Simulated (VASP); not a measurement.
# ZnCu: vacancies and antisites compared, part 5 of 6

Wanted: a map of the native defects of ZnCu, all in one supercell and at one level. The start is a cell from a database of measured crystal structures.

VASP 6.6.1, plane waves and PAW; the level of theory is named at each step.

So far, formation energy of the neutral defect (eV): step 7 (energies of this defect, 53 atoms, defect vacancy, element …) 0.830.

## Step 8: The defect cell, 53 atoms, defect Cu vacancy

This step: PBE; plane waves and PAW (Zn, Cu) (VASP 6.6.1).

System of this step: Zn27Cu26. The cell holds 53 atoms: 27 Zn and 26 Cu. Cell: a = 8.890 Å, b = 8.890 Å, c = 8.890 Å, α = 90.0°, β = 90.0°, γ = 90.0°. It derives from ZnCu. Nearest the centre at fractional (0.000, 0.000, 0.000): Zn1 at 2.57 Å, Zn3 at 2.57 Å, Zn7 at 2.57 Å, Zn19 at 2.57 Å, Zn25 at 2.57 Å, Zn27 at 2.57 Å, Zn21 at 2.57 Å, Zn9 at 2.57 Å.

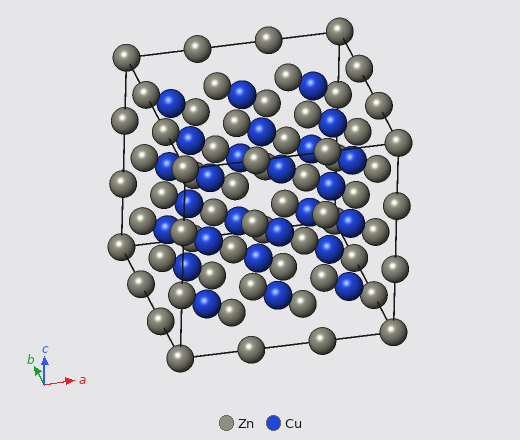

The cell of this step (zinc grey, copper blue). Some periodic images of atoms are drawn too.

The input, INCAR:

```
SYSTEM = Zn27Cu26
PREC = Normal
ENCUT = 300
EDIFF = 1E-05
NELM = 120
ISMEAR = 1
SIGMA = 0.2
LREAL = Auto
ALGO = Fast
GGA = PE
NBANDS = 360
LASPH = .TRUE.
LORBIT = 11
LWAVE = .FALSE.
LCHARG = .TRUE.
KPAR = 4
NCORE = 2
IBRION = 2
NSW = 50
ISIF = 2
EDIFFG = -0.03
POTIM = 0.4
MAXMIX = 40
ISYM = 2
```

The input, POSCAR:

```
Zn27Cu26
1.0
    8.8895031273      0.0000000000      0.0000000000
    0.0000000000      8.8895031273      0.0000000000
    0.0000000000      0.0000000000      8.8895031273
Zn Cu
27 26
Direct
    0.1666666700      0.1666666700      0.1666666700
    0.1666666700      0.1666666700      0.5000000000
    0.1666666700      0.1666666700      0.8333333300
    0.1666666700      0.5000000000      0.1666666700
    0.1666666700      0.5000000000      0.5000000000
    0.1666666700      0.5000000000      0.8333333300
    0.1666666700      0.8333333300      0.1666666700
    0.1666666700      0.8333333300      0.5000000000
    0.1666666700      0.8333333300      0.8333333300
    0.5000000000      0.1666666700      0.1666666700
    0.5000000000      0.1666666700      0.5000000000
    0.5000000000      0.1666666700      0.8333333300
    0.5000000000      0.5000000000      0.1666666700
    0.5000000000      0.5000000000      0.5000000000
    0.5000000000      0.5000000000      0.8333333300
    0.5000000000      0.8333333300      0.1666666700
    0.5000000000      0.8333333300      0.5000000000
    0.5000000000      0.8333333300      0.8333333300
    0.8333333300      0.1666666700      0.1666666700
    0.8333333300      0.1666666700      0.5000000000
    0.8333333300      0.1666666700      0.8333333300
    0.8333333300      0.5000000000      0.1666666700
    0.8333333300      0.5000000000      0.5000000000
    0.8333333300      0.5000000000      0.8333333300
    0.8333333300      0.8333333300      0.1666666700
    0.8333333300      0.8333333300      0.5000000000
    0.8333333300      0.8333333300      0.8333333300
    0.0000000000      0.0000000000      0.3333333300
    0.0000000000      0.0000000000      0.6666666700
    0.0000000000      0.3333333300      0.0000000000
    0.0000000000      0.3333333300      0.3333333300
    0.0000000000      0.3333333300      0.6666666700
    0.0000000000      0.6666666700      0.0000000000
    0.0000000000      0.6666666700      0.3333333300
    0.0000000000      0.6666666700      0.6666666700
    0.3333333300      0.0000000000      0.0000000000
    0.3333333300      0.0000000000      0.3333333300
    0.3333333300      0.0000000000      0.6666666700
    0.3333333300      0.3333333300      0.0000000000
    0.3333333300      0.3333333300      0.3333333300
    0.3333333300      0.3333333300      0.6666666700
    0.3333333300      0.6666666700      0.0000000000
    0.3333333300      0.6666666700      0.3333333300
    0.3333333300      0.6666666700      0.6666666700
    0.6666666700      0.0000000000      0.0000000000
    0.6666666700      0.0000000000      0.3333333300
    0.6666666700      0.0000000000      0.6666666700
    0.6666666700      0.3333333300      0.0000000000
    0.6666666700      0.3333333300      0.3333333300
    0.6666666700      0.3333333300      0.6666666700
    0.6666666700      0.6666666700      0.0000000000
    0.6666666700      0.6666666700      0.3333333300
    0.6666666700      0.6666666700      0.6666666700
```

The input, KPOINTS:

```
Automatic mesh
0
Monkhorst-Pack
3 3 3
0 0 0
```

PAW data sets: Zn and Cu (PBE family, release 64).

Launch:

```sh
mpirun -np 8 vasp_std
```

The program printed:

```text
[... set-up lines as in an earlier step ...]
 entering main loop
       N       E                     dE             d eps       ncg     rms          rms(c)
DAV:   1     0.509683207562E+04    0.50968E+04   -0.17821E+05  2888   0.192E+03
DAV:   2     0.738547379848E+03   -0.43583E+04   -0.42254E+04  2880   0.510E+02
DAV:   3    -0.111930341396E+03   -0.85048E+03   -0.80011E+03  2880   0.227E+02
DAV:   4    -0.157614190838E+03   -0.45684E+02   -0.44554E+02  3264   0.671E+01
DAV:   5    -0.158513087110E+03   -0.89890E+00   -0.89362E+00  3480   0.936E+00    0.480E+01
RMM:   6    -0.154543612729E+03    0.39695E+01   -0.39021E+02  2880   0.727E+01    0.323E+01
RMM:   7    -0.130973648526E+03    0.23570E+02   -0.11282E+02  2882   0.387E+01    0.106E+01
RMM:   8    -0.130934371836E+03    0.39277E-01   -0.15649E+00  2884   0.406E+00    0.564E+00
RMM:   9    -0.130843365498E+03    0.91006E-01   -0.75474E-01  2925   0.251E+00    0.115E+00
RMM:  10    -0.130839012423E+03    0.43531E-02   -0.21663E-01  2971   0.130E+00    0.445E-01
RMM:  11    -0.130846341341E+03   -0.73289E-02   -0.11916E-01  3052   0.731E-01    0.383E-01
RMM:  12    -0.130846265818E+03    0.75522E-04   -0.17124E-02  3084   0.373E-01    0.211E-01
RMM:  13    -0.130846087345E+03    0.17847E-03   -0.55774E-03  2942   0.231E-01    0.962E-02
RMM:  14    -0.130846082565E+03    0.47800E-05   -0.11362E-03  3318   0.976E-02    0.478E-02
RMM:  15    -0.130846087824E+03   -0.52585E-05   -0.37586E-04  2679   0.471E-02    0.149E-02
RMM:  16    -0.130846094725E+03   -0.69015E-05   -0.87744E-05  2382   0.235E-02
   1 F= -.13084609E+03 E0= -.13086398E+03  d E =-.130846E+03
 curvature:   0.00 expect dE= 0.000E+00 dE for cont linesearch  0.000E+00
 trial: gam= 0.00000 g(F)=  0.530E-01 g(S)=  0.000E+00 ort = 0.000E+00 (trialstep = 0.100E+01)
 search vector abs. value=  0.530E-01
 bond charge predicted
       N       E                     dE             d eps       ncg     rms          rms(c)
DAV:   1    -0.130886263013E+03   -0.40175E-01   -0.10361E+01  3024   0.559E+00    0.185E-01
RMM:   2    -0.130892700228E+03   -0.64372E-02   -0.67811E-02  2888   0.102E+00    0.115E-01
RMM:   3    -0.130895059025E+03   -0.23588E-02   -0.22547E-02  2999   0.360E-01    0.113E-01
RMM:   4    -0.130895135407E+03   -0.76382E-04   -0.28824E-03  3018   0.175E-01    0.624E-02
RMM:   5    -0.130895141367E+03   -0.59601E-05   -0.10439E-03  3184   0.902E-02    0.342E-02
RMM:   6    -0.130895145814E+03   -0.44465E-05   -0.25968E-04  3039   0.545E-02    0.225E-02
RMM:   7    -0.130895141608E+03    0.42051E-05   -0.72853E-05  2349   0.277E-02
   2 F= -.13089514E+03 E0= -.13091367E+03  d E =-.490469E-01
[... from here on, the cycles between the ionic steps are left out ...]
   3 F= -.13098305E+03 E0= -.13100284E+03  d E =-.136954E+00
   4 F= -.13103258E+03 E0= -.13105304E+03  d E =-.186481E+00
   5 F= -.13108944E+03 E0= -.13110939E+03  d E =-.568680E-01
   6 F= -.13114198E+03 E0= -.13116040E+03  d E =-.109409E+00
   7 F= -.13114420E+03 E0= -.13116207E+03  d E =-.111623E+00
   8 F= -.13116790E+03 E0= -.13118595E+03  d E =-.237030E-01
   9 F= -.13117160E+03 E0= -.13118965E+03  d E =-.274001E-01
  10 F= -.13117186E+03 E0= -.13118990E+03  d E =-.276643E-01
  11 F= -.13117182E+03 E0= -.13118986E+03  d E =-.276232E-01
 curvature:  -1.82 expect dE=-0.939E-03 dE for cont linesearch -0.119E-03
 ZBRENT: accuracy reached
 trial: gam=-0.03101 g(F)=  0.515E-03 g(S)=  0.000E+00 ort = 0.887E-03 (trialstep = 0.309E+01)
 search vector abs. value=  0.471E-03
 bond charge predicted
       N       E                     dE             d eps       ncg     rms          rms(c)
DAV:   1    -0.131172072656E+03   -0.25481E-03   -0.85751E-01  2912   0.155E+00    0.467E-02
RMM:   2    -0.131172568294E+03   -0.49564E-03   -0.49857E-03  2901   0.266E-01    0.348E-02
RMM:   3    -0.131172779484E+03   -0.21119E-03   -0.18959E-03  2906   0.987E-02    0.357E-02
RMM:   4    -0.131172787958E+03   -0.84735E-05   -0.23376E-04  3266   0.482E-02    0.271E-02
RMM:   5    -0.131172795853E+03   -0.78952E-05   -0.16265E-04  2658   0.366E-02    0.370E-02
RMM:   6    -0.131172785020E+03    0.10833E-04   -0.63768E-05  2268   0.252E-02    0.158E-02
RMM:   7    -0.131172781337E+03    0.36828E-05   -0.24364E-05  1828   0.134E-02
  12 F= -.13117278E+03 E0= -.13119068E+03  d E =-.959267E-03
 trial-energy change:   -0.000959  1 .order   -0.000996   -0.001504   -0.000487
 step:   4.5653(harm=  4.5653)  dis= 0.00704  next Energy=  -131.172934 (dE=-0.111E-02)
 reached required accuracy - stopping structural energy minimisation
```

Run time: 14 min. Hardware: 8 MPI ranks of AMD EPYC 7R43, shared host; peak memory 2.5 GiB.

From OUTCAR (step 8):

```text
   NELECT =     610.0000    total number of electrons

 E-fermi :   5.1910

 k-point     1 :       0.0000    0.0000    0.0000
  band No.  band energies     occupation
    ...
    299       4.9882      2.05309
    300       4.9882      2.05309
    301       5.0904      1.74339
    302       5.0904      1.74339
    303       5.0904      1.74339
    304       5.2641      0.42493
    305       5.2641      0.42493
    306       5.2641      0.42493
    307       5.4093     -0.06440
    308       5.5740     -0.02085
    ...

  Total       -6.5541223     -6.5541223     -6.5541223      0.0000000      0.0000000     -0.0000000
  in kB      -14.9483295    -14.9483295    -14.9483295      0.0000000      0.0000000     -0.0000000
  external PRESSURE =     -14.9483295 kB  Pullay stress =       0.0000000 kB

 POSITION                                       TOTAL-FORCE (eV/Angst)
 -----------------------------------------------------------------------------------
      1.38741      1.38741      1.38741         0.006473      0.006473      0.006473
      1.51031      1.51031      4.44475         0.000672      0.000672      0.000000
      1.38741      1.38741      7.50209         0.006473      0.006473     -0.006473
      1.51031      4.44475      1.51031         0.000672      0.000000      0.000672
      1.43407      4.44475      4.44475        -0.008833      0.000000      0.000000
      1.51031      4.44475      7.37920         0.000672      0.000000     -0.000672
      1.38741      7.50209      1.38741         0.006473     -0.006473      0.006473
      1.51031      7.37920      4.44475         0.000672     -0.000672      0.000000
      1.38741      7.50209      7.50209         0.006473     -0.006473     -0.006473
      4.44475      1.51031      1.51031        -0.000000      0.000672      0.000672
      4.44475      1.43407      4.44475        -0.000000     -0.008833      0.000000
      4.44475      1.51031      7.37920        -0.000000      0.000672     -0.000672
      4.44475      4.44475      1.43407        -0.000000      0.000000     -0.008833
      4.44475      4.44475      4.44475        -0.000000      0.000000      0.000000
      4.44475      4.44475      7.45543        -0.000000      0.000000      0.008833
      4.44475      7.37920      1.51031        -0.000000     -0.000672      0.000672
      4.44475      7.45543      4.44475        -0.000000      0.008833      0.000000
      4.44475      7.37920      7.37920        -0.000000     -0.000672     -0.000672
      7.50209      1.38741      1.38741        -0.006473      0.006473      0.006473
      7.37920      1.51031      4.44475        -0.000672      0.000672      0.000000
      7.50209      1.38741      7.50209        -0.006473      0.006473     -0.006473
      7.37920      4.44475      1.51031        -0.000672      0.000000      0.000672
      7.45543      4.44475      4.44475         0.008833      0.000000      0.000000
      7.37920      4.44475      7.37920        -0.000672      0.000000     -0.000672
[...]
-----------------------------------------------------------------------------------
    total drift:                               -0.000000     -0.000000     -0.000000

  FREE ENERGIE OF THE ION-ELECTRON SYSTEM (eV)
  ---------------------------------------------------
  free  energy   TOTEN  =      -131.1727813372 eV

  energy  without entropy=     -131.2264886997  energy(sigma->0) =     -131.19068379

[... 8 parts as in an earlier step ...]

[... 8 further parts left out ...]
```

Relaxation path:

```
step  energy less that of the first step (eV)  largest force (eV/Å)
   1                                   0.0000                0.3775
   2                                  -0.0490                0.3195
   3                                  -0.1370                0.1906
   4                                  -0.1865                0.2297
   5                                  -0.2433                0.1680
   6                                  -0.2959                0.1325
   7                                  -0.2981                0.1517
   8                                  -0.3218                0.0619
   9                                  -0.3255                0.0376
  10                                  -0.3258                0.0409
  11                                  -0.3257                0.0397
  12                                  -0.3267                0.0118
```

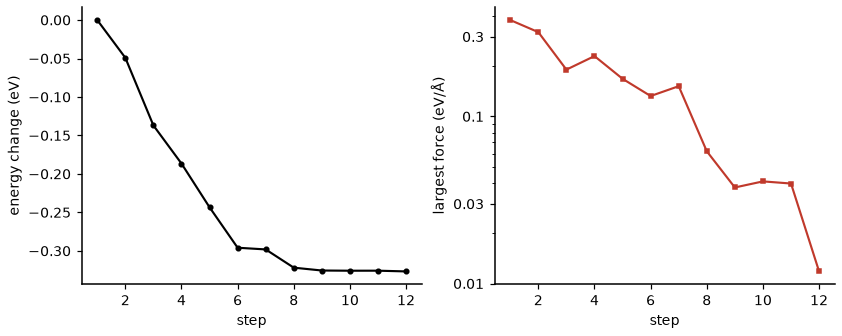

Energy and largest force along the relaxation.

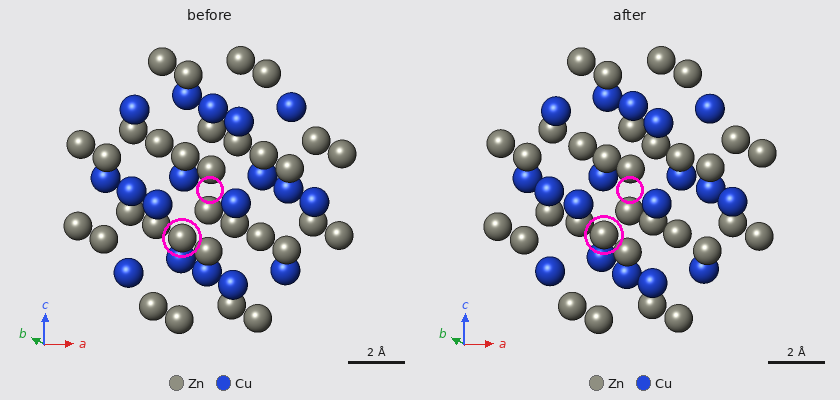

Before and after: the atoms that start within 5 Å of the centre. Zn27, which moves most, is ringed if it is among them. A ring with no atom in it marks the empty centre.

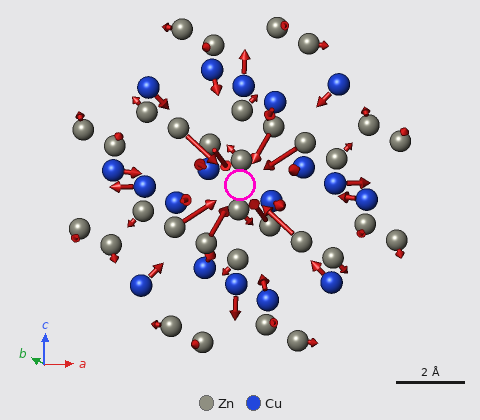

Displacements in the relaxation near the centre, exaggerated; the longest in the cell stands for 0.16 Å. A ring marks the centre wherever it is empty.

The atoms that moved most (Å):

```
atom      dx      dy      dz  length
Zn27   0.094   0.094   0.094   0.163
 Zn9  -0.094   0.094   0.094   0.163
Zn21   0.094  -0.094   0.094   0.163
Zn25   0.094   0.094  -0.094   0.163
Zn19   0.094  -0.094  -0.094   0.163
 Zn3  -0.094  -0.094   0.094   0.163
 Zn7  -0.094   0.094  -0.094   0.163
 Zn1  -0.094  -0.094  -0.094   0.163
```

This step gave:

| Quantity | Value |
| --- | --- |
| electronic cycles | 108 |
| electrons | 610 |
| free energy (TOTEN) | -131.1728 eV |
| energy at zero smearing | -131.1907 eV |
| Fermi energy | 5.191 eV |

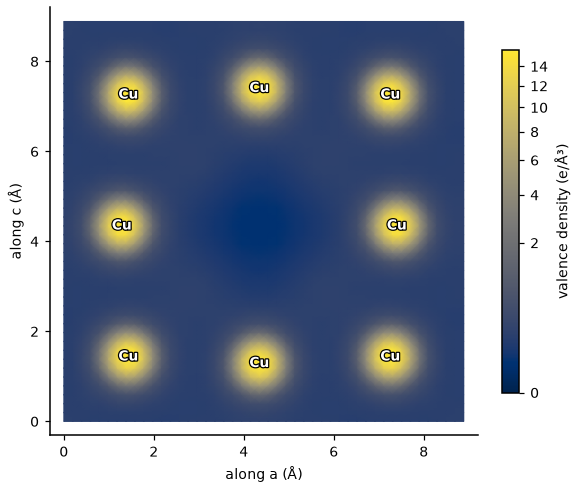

Valence density in the ac plane at fractional y = 0.000, through the centre, with atoms of Cu within 0.45 Å of it. It is the smooth field of the valence electrons, not physical close to the nuclei. The colour scale is stretched toward low values.

The run ended after 12 ionic steps, 0.327 eV below its first step, once the forces on the free atoms met EDIFFG = -0.03.

The 8 first neighbours (Zn) lie 2.57 Å from the site in the perfect crystal and 2.40 Å on average after the relaxation (-6.4 %).

## Step 9: Energies of this defect, 53 atoms, defect vacancy, element Cu

This step: point defect, PBE; plane waves and PAW (VASP 6.6.1).

Derived from the runs above.

This step gave:

* formation energy of the neutral defect: 0.09899 eV

Formation energy:

```
formation energy (eV)  largest move (Å)
              0.09899            0.1631
```

E_f is E(defect cell) less E(perfect cell), corrected for the atoms exchanged with their references.

References, in eV an atom: Cu -3.727 (crystal Fm-3m) and Zn -1.105 (crystal P6_3/mmc). They were run at the supercell's cutoff and functional, without U, and count each element from its own phase.

## Step 10: Relaxing the defect, 54 atoms, defect Zn on the Cu site

This step: PBE; plane waves and PAW (Zn, Cu) (VASP 6.6.1).

System of this step: Zn14Cu13. The cell holds 54 atoms: 28 Zn and 26 Cu. Its edges and angles: a = 8.890 Å, b = 8.890 Å, c = 8.890 Å, α = 90.0°, β = 90.0°, γ = 90.0°. It derives from ZnCu. Nearest the centre at fractional (0.000, 0.000, 0.000): Zn28 at 0.00 Å, Zn1 at 2.57 Å, Zn7 at 2.57 Å, Zn3 at 2.57 Å, Zn19 at 2.57 Å, Zn25 at 2.57 Å, Zn21 at 2.57 Å, Zn9 at 2.57 Å.

INCAR: that of step 8 with these lines changed.

```diff
@@ -1,2 +1,2 @@
-SYSTEM = Zn27Cu26
+SYSTEM = Zn14Cu13
 PREC = Normal
```

POSCAR: that of step 8 with these lines changed.

```diff
@@ -1,2 +1,2 @@
-Zn27Cu26
+Zn14Cu13
 1.0
@@ -6,3 +6,3 @@
 Zn Cu
-27 26
+28 26
 Direct
@@ -35,2 +35,3 @@
     0.8333333300      0.8333333300      0.8333333300
+    0.0000000000      0.0000000000      0.0000000000
     0.0000000000      0.0000000000      0.3333333300
```

KPOINTS is that of step 8.

Launch:

```sh
mpirun -np 8 vasp_std
```

The program printed:

```text
[... set-up lines as in an earlier step ...]
 entering main loop
       N       E                     dE             d eps       ncg     rms          rms(c)
DAV:   1     0.523591185587E+04    0.52359E+04   -0.18309E+05  2880   0.197E+03
DAV:   2     0.759077789127E+03   -0.44768E+04   -0.43554E+04  2880   0.525E+02
DAV:   3    -0.111596251616E+03   -0.87067E+03   -0.82295E+03  2880   0.232E+02
DAV:   4    -0.159058158201E+03   -0.47462E+02   -0.46190E+02  3280   0.685E+01
[...]
RMM:  15    -0.132120145933E+03   -0.11889E-04   -0.40236E-04  2985   0.508E-02    0.332E-02
RMM:  16    -0.132120156798E+03   -0.10865E-04   -0.13872E-04  2854   0.402E-02    0.169E-02
RMM:  17    -0.132120154958E+03    0.18398E-05   -0.34767E-05  1927   0.153E-02
   1 F= -.13212015E+03 E0= -.13210999E+03  d E =-.132120E+03
[... from here on, the cycles between the ionic steps are left out ...]
   2 F= -.13213649E+03 E0= -.13212612E+03  d E =-.163309E-01
   3 F= -.13215338E+03 E0= -.13214266E+03  d E =-.332218E-01
   4 F= -.13214728E+03 E0= -.13213582E+03  d E =-.271245E-01
   5 F= -.13215725E+03 E0= -.13214626E+03  d E =-.370966E-01
   6 F= -.13216257E+03 E0= -.13215168E+03  d E =-.532320E-02
   7 F= -.13217019E+03 E0= -.13215953E+03  d E =-.129366E-01
[...]
reached required accuracy - stopping structural energy minimisation
```

Elapsed: 8.6 min, on 8 MPI ranks; peak memory 2.4 GiB.

Parts of OUTCAR (step 10):

```text
  Total        1.5676309      1.5676309      1.5676309      0.0000000      0.0000000      0.0000000
  in kB        3.5753778      3.5753778      3.5753778      0.0000000      0.0000000      0.0000000
  external PRESSURE =       3.5753778 kB  Pullay stress =       0.0000000 kB

 POSITION                                       TOTAL-FORCE (eV/Angst)
 -----------------------------------------------------------------------------------
      1.50867      1.50867      1.50867         0.002798      0.002798      0.002798
      1.48509      1.48509      4.44475        -0.010102     -0.010102     -0.000000
      1.50867      1.50867      7.38084         0.002798      0.002798     -0.002798
      1.48509      4.44475      1.48509        -0.010102      0.000000     -0.010102
      1.47531      4.44475      4.44475        -0.015334      0.000000     -0.000000
      1.48509      4.44475      7.40442        -0.010102      0.000000      0.010102
      1.50867      7.38084      1.50867         0.002798     -0.002798      0.002798
      1.48509      7.40442      4.44475        -0.010102      0.010102     -0.000000
      1.50867      7.38084      7.38084         0.002798     -0.002798     -0.002798
      4.44475      1.48509      1.48509        -0.000000     -0.010102     -0.010102
      4.44475      1.47531      4.44475        -0.000000     -0.015334     -0.000000
      4.44475      1.48509      7.40442        -0.000000     -0.010102      0.010102
      4.44475      4.44475      1.47531        -0.000000      0.000000     -0.015334
      4.44475      4.44475      4.44475        -0.000000      0.000000     -0.000000
[...]
-----------------------------------------------------------------------------------
    total drift:                                0.000000     -0.000000      0.000000

  FREE ENERGIE OF THE ION-ELECTRON SYSTEM (eV)
  ---------------------------------------------------
  free  energy   TOTEN  =      -132.1701881754 eV

  energy  without entropy=     -132.1382189860  energy(sigma->0) =     -132.15953178

[... 3 parts as in an earlier step ...]

[... 1 further part left out ...]
[key lines of the parts left out:]
E-fermi :   5.3844
```

Step by step:

```
step  energy less that of the first step (eV)  largest force (eV/Å)
   1                                   0.0000                0.2385
   2                                  -0.0163                0.1751
   3                                  -0.0332                0.0710
   4                                  -0.0271                0.1307
   5                                  -0.0371                0.0914
   6                                  -0.0424                0.0726
   7                                  -0.0500                0.0153
```

The atoms that moved most (Å):

```
atom      dx      dy      dz  length
Zn27  -0.027  -0.027  -0.027   0.047
 Zn9   0.027  -0.027  -0.027   0.047
Zn21  -0.027   0.027  -0.027   0.047
Zn25  -0.027  -0.027   0.027   0.047
Zn19  -0.027   0.027   0.027   0.047
 Zn7   0.027  -0.027   0.027   0.047
 Zn3   0.027   0.027  -0.027   0.047
 Zn1   0.027   0.027   0.027   0.047
```

The run ended after 7 ionic steps, 0.050 eV below its first step, once the forces on the free atoms met EDIFFG = -0.03.

The 8 first neighbours (Zn) lie 2.57 Å from the site in the perfect crystal and 2.61 Å on average after the relaxation (+1.8 %).

## Step 11: Energies of this defect, 54 atoms, defect substitution, element Cu

This step: point defect, PBE; plane waves and PAW (VASP 6.6.1).

No new run; the numbers come from the runs before.

Formation energy:

```
formation energy (eV)  largest move (Å)
               0.2347           0.04691
```

The formation energy is the energy of the relaxed defect cell less that of the perfect cell, with each removed atom booked to its reference and each added atom taken from it.

References, in eV an atom: Cu -3.727 (crystal Fm-3m) and Zn -1.105 (crystal P6_3/mmc). They were run at the supercell's cutoff and functional, without U, and count each element from its own phase.

[end of part 5 of 6]

[Lines on the potential files, build, host, timing and source positions are cut from VASP's logs without a mark.]

[Logs are printed without paths, hosts, clocks, repeated set-up lines and the standing remarks that a program may print on its own settings, such as how far it seeks lower states.]

[Hosts, paths, dates, database ids (printed as entryN), source tags and the programs' standing remarks are cut or masked in the printed files.]

[Runs that stopped without an error message from VASP are left out.]

[In band tables of VASP the shares of atoms and orbitals are scaled to a sum of 1 inside the atoms' spheres.]
